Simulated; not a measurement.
# YCrO₃: which moments are parallel?

YCrO₃, orthorhombic, space group Pnma (No. 62). Collinear spins, PBEsol+U. Red arrows stand for moments up, blue ones for moments down; the arrows' direction in space is only a way to draw them. Other atoms are drawn small. Thin lines mark a cell that repeats in the calculation.

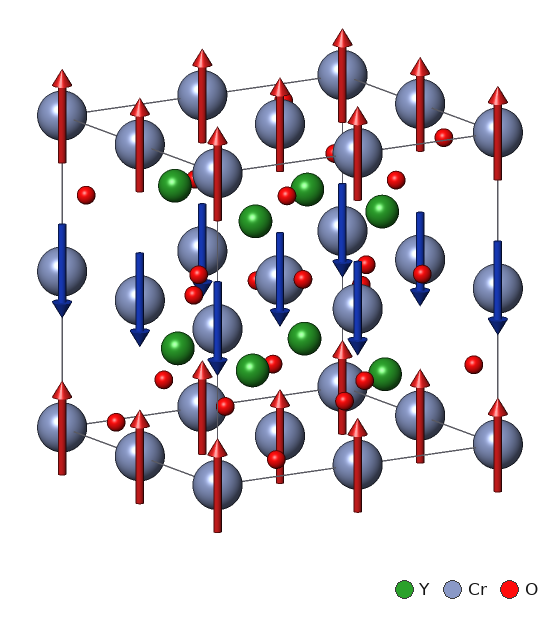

The Cr atoms carry 2.41 μB each, as the program attributes them to the atoms. Counted once each, as many moments point up as down, so the order is antiferromagnetic; the picture shows some atoms more than once. Seen from any one Cr atom, both Cr at 3.77 Å are parallel; of the 4 Cr at 3.81 Å, 2 are parallel and 2 antiparallel; both Cr at 5.25 Å are antiparallel. One run doesn't tell whether another order has a lower energy.

The run (SCF, PBEsol+U, spin-polarised, YCrO3, 40 atoms, k-mesh 2×4×4, cutoff 420 eV) took 3.3 s on 1 × NVIDIA GB200 (shared by up to 2 runs) with 32 threads of Arm Neoverse V2, shared host.
